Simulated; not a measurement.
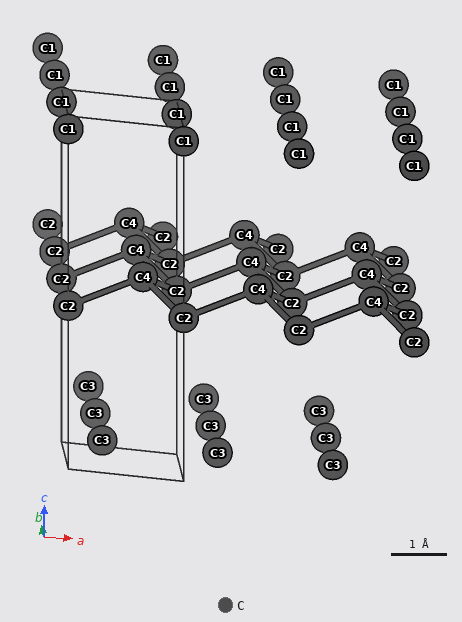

**Figure 1.** The structure as given in the input (ball-and-stick view of the cell of the calculation, repeated 3 × 3 × 1, seen at an oblique angle; atoms are numbered from 1 in the order of the input). Near neighbours in the crystal (not all of them lie inside the picture): C has 3 C at 1.47 Å.

C: single-point calculation

C (P6₃mc, 4 atoms in the cell), computed with DFT, r2SCAN, plane waves, PAW, no spin polarisation.

The structure derives from an entry of the Crystallography Open Database. Some settings of this run were made unusual or wrong on purpose. Figures and captions count atoms from 1; the log counts them from 0 in places.

Log
```
Warning: basis.ecutwfc = 50 eV is below the records' recommended 500 eV, and the density's cutoff is lower with it unless basis.ecutrho_ratio is high enough to keep the records' density cutoff: compare with a run at a higher cutoff
Engine: dft, x86_64-unknown-linux-gnu
Pseudopotentials: kind: paw
Pseudopotential: C, paw, valence charge 4, recommended cutoff 500 eV (meta_gga), C.paw
Functional definition: r2SCAN
  parameter k0 = 0.174
  parameter k1 = 0.065
  parameter a1 = 4.9479
  exchange = r2scan_x(k0 = k0, k1 = k1, a1 = a1)
  correlation = r2scan_c
Crystal: 4 atoms, lattice volume = 32.475 Å³
Basis set: ecut = 50 eV, 37 PW (Γ), exchange–correlation on 32×32×64 points (64 copies of the dense FFT grid, shifted against one another)
Bands: 12, of which v1, the nominal top of the filled ones, is band 8 counted from 1 (7 counted from 0)
Symmetry: 12 space group operations
Space group: P63mc (ITA 186), of the structure as read, at distance tolerance 3.2e-5 Å
k-points: 192 of 2646 (time reversal used)
Non-local potential: C, projectors of the file, l = 0: 2, l = 1: 2, l = 2: 1
PAW form: soft (Blöchl's): semilocal exchange-correlation on the pseudo side does not see the compensation charge
PAW frozen core: C, regenerated for the run's functional (the file was generated under x = pbe(κ = 0.804, μ = 0.2195149727645171), c = pbe(β = 0.06672455060314922))
PAW one-centre angular grid: C, 302 points (default); XC on 239 of its mesh's 2573 points in the sphere
Initial density: superposition of atomic densities (neutral atoms: chi_scale 0, normalization atom), corrected by the library's trained network
Initial wavefunctions: pseudopotential atomic-orbital guess
Functional: x = r2scan, c = r2scan; τ floored in thin density (d = 2e-4 eV/Å³)
SCF iter   1: F=—  HF=-936.475387 eV  |F-HF|=—  |Δ(HF+E_count)|=         —  Δρ=2.96e-1  dr2=2.62e1  dr2_τ=1.14e0  ethr=1.77e-3  ⟨swp⟩=1.0  Hψ=5055  notcnv=0
preconditioner: auto → none  [metal: Δε(μ)=0.037 eV  Ē_g=16.276 eV  σ=0.100 eV  W_gap=0.20  n_scr=4 (ndim 8)  ℏωp=25.9 eV  f_vac=0.006  D(μ)=0.94/eV (n_scr^D=4)  sad-step TF]
SCF iter   2: F=—  HF=-929.810534 eV  |F-HF|=—  |Δ(HF+E_count)|=    6.66e0  Δρ=1.85e-1  dr2=1.05e1  dr2_τ=5.06e-2  ethr=1.77e-3  ⟨swp⟩=2.0  Hψ=5932  notcnv=0  defer=36
SCF iter   3: F=—  HF=-925.328008 eV  |F-HF|=—  |Δ(HF+E_count)|=    4.48e0  Δρ=1.14e-2  dr2=6.97e-2  dr2_τ=6.82e-4  ethr=1.77e-3  ⟨swp⟩=2.7  Hψ=5867  notcnv=0  defer=32
SCF iter   4: F=—  HF=-925.352457 eV  |F-HF|=—  |Δ(HF+E_count)|=   2.44e-2  Δρ=3.98e-3  dr2=8.77e-3  dr2_τ=1.84e-4  ethr=4.36e-4  ⟨swp⟩=2.2  Hψ=4561  notcnv=0  defer=20
SCF iter   5: F=—  HF=-925.348268 eV  |F-HF|=—  |Δ(HF+E_count)|=   4.19e-3  Δρ=8.04e-4  dr2=3.73e-4  dr2_τ=2.04e-6  ethr=5.48e-5  ⟨swp⟩=2.6  Hψ=3661  notcnv=0  defer=18
SCF iter   6: F=—  HF=-925.348089 eV  |F-HF|=—  |Δ(HF+E_count)|=   1.79e-4  Δρ=1.20e-4  dr2=9.70e-6  dr2_τ=1.25e-7  ethr=2.33e-6  ⟨swp⟩=2.8  Hψ=3816  notcnv=0  defer=18
SCF iter   7: F=—  HF=-925.348088 eV  |F-HF|=—  |Δ(HF+E_count)|=   1.61e-6  Δρ=1.04e-5  dr2=3.27e-8  dr2_τ=8.06e-10  ethr=6.25e-10  ⟨swp⟩=4.3  Hψ=12074  notcnv=0
SCF iter   8: F=-925.348088 eV  HF=-925.348088 eV  |F-HF|=3.36e-10  |Δ(HF+E_count)|=   2.54e-8  Δρ=1.15e-6  dr2=7.98e-10  dr2_τ=9.70e-12  ethr=2.04e-10  ⟨swp⟩=1.9  Hψ=7007  notcnv=0
SCF 1 converged in 8 iterations: F = -925.348088 eV  dr2 = 7.98e-10
  greatest PAW one-centre occupation: 0.792 electrons in one spin orbital (limit 2), on the C atom at site 2 (counted from 0), in its partial waves of l = 0
SCF converged after 8 iterations
Free energy (F): -925.348088 eV
Harris-Foulkes:  -925.348088 eV  (|F-HF|=3.36e-10)
Internal energy: -925.345475 eV  (E = F + TS)
E sigma→0 (E₀):  -925.346781 eV
Entropy (-TS):   -0.002613 eV (-0.653 meV/atom)
Fermi energy:    12.868386 eV
--- Per-component energies (eV) ---
  E_band       = 0.662834
  E_kinetic    = 308.408738
  E_local      = -314.221280  (includes V_loc(G=0)·N_el)
  E_nonlocal   = 74.942594
  E_hartree    = 89.224840
  E_xc         = -185.180307
  E_vxc        = -255.574008  (∫ρ·V_xc dr)
  E_paw        = -384.924263  (= ΣΔE_a)
  E_vpaw       = -4.835044  (= ΣTr[D̂ρ^β])
  E_aug_tail   = 0.021764  (compensation charges beyond the density's cutoff)
  E_vtau       = 13.470842  (kinetic-family band-sum trace: ∫τ·v_τ [+ j·A + Jᵃ·Aᵃ] dr)
  E_ewald      = -513.518465
  E_core_change = -0.099095  (= ΣΔE_core)
  E_smearing   = -0.002613  (= −TS)
  E_closure    = 0.000000  (closes the sum)
  Σ components = -925.348088   (vs F -925.348088, Δ=0.00e0)
--- Forces (eV/Å), atoms counted from 1 ---
  atom   1  C      0.00000000     0.00000000   -14.80497203
  atom   2  C      0.00000000     0.00000000   -14.80497203
  atom   3  C      0.00000000     0.00000000    14.80047388
  atom   4  C      0.00000000    -0.00000000    14.80047388
  max |Σ_I F_I| component: 9.00e-3 eV/Å
--- Stress (GPa, compression-positive) ---
      356.271089      -0.000000      -0.000000
        0.000000     356.271089      -0.000000
       -0.000000       0.000000     123.420060
  P = ⅓ Tr σ = 278.6541 GPa (2786.541 kbar)
--- Band table (eV; the first three rows and the last of 192) ---
  k-point 0: bands = ["-16.8058", "-16.4816", "-0.4296", "4.7287", "9.4708", "9.4708", "11.3384", "11.3384", "13.1729", "20.0989", "21.1035", "22.5249"]
  k-point 1: bands = ["-16.4615", "-16.2578", "0.1460", "4.5964", "13.1086", "13.1086", "13.6927", "13.6927", "13.9310", "21.1762", "22.4784", "22.7925"]
  k-point 2: bands = ["-16.6173", "-16.5227", "0.5934", "2.0951", "13.1088", "13.1088", "13.3981", "13.3981", "14.9484", "19.1464", "22.3296", "22.3370"]
  k-point 191: bands = ["-6.7261", "-6.7261", "-6.6031", "-6.6031", "1.0012", "1.0012", "13.4098", "13.4098", "13.4268", "13.4268", "20.3864", "20.3864"]
```

The run was set up as follows.

Input file
```yaml
crystal:
  lattice:
    - [2.3770774552, 0.0, 0.0]
    - [-1.1885387276, 2.0586094629, 0.0]
    - [0.0, 0.0, 6.6364102]
  atoms:
    - { symbol: C, position: [0.0, 0.0, -0.0368188513] }
    - { symbol: C, position: [0.0, 0.0, 0.4631811487] }
    - { symbol: C, position: [0.3333333333, 0.6666666667, 0.0418188513] }
    - { symbol: C, position: [0.6666666667, 0.3333333333, 0.5418188513] }
basis:
  ecutwfc: "50 eV"
kpoints:
  mp_grid: { grid: [21, 21, 6] }
hamiltonian:
  xc: r2scan
scf:
  occupations: { method: gaussian, width: 0.1 }
  max_iter: 100
output:
  forces: true
  eigenvalues: true
  stress: true
```

Run as:
```bash
dft run input.yaml --threads 1 --pin off --max-ram 1331MiB --backend cpu --events-out ev --progress --plain --runs-dir out
```

Outcome

```tsv
quantity	value
outcome	converged
space group (tolerance 0.01 Å)	P6₃mc (186)
electrons treated	16
free energy	−925.3481 eV
Fermi energy	12.868 eV
gap on the k-point mesh	none (metallic)
pressure	278.65 GPa
largest force (length of the vector)	14.805 eV/Å
hardware	1 thread of an x86-64 CPU, shared host
wall time	4.7 s
peak memory	0.28 GiB
```

What went wrong

A setting was made wrong on purpose: a cutoff far too low (`basis.ecutwfc`). The plane-wave basis is far from complete, so energies, forces and above all the stress are wrong. The program still converged, but the numbers can't be taken as results for the intended system. Warnings of the run: the cutoff is below the recommended one.
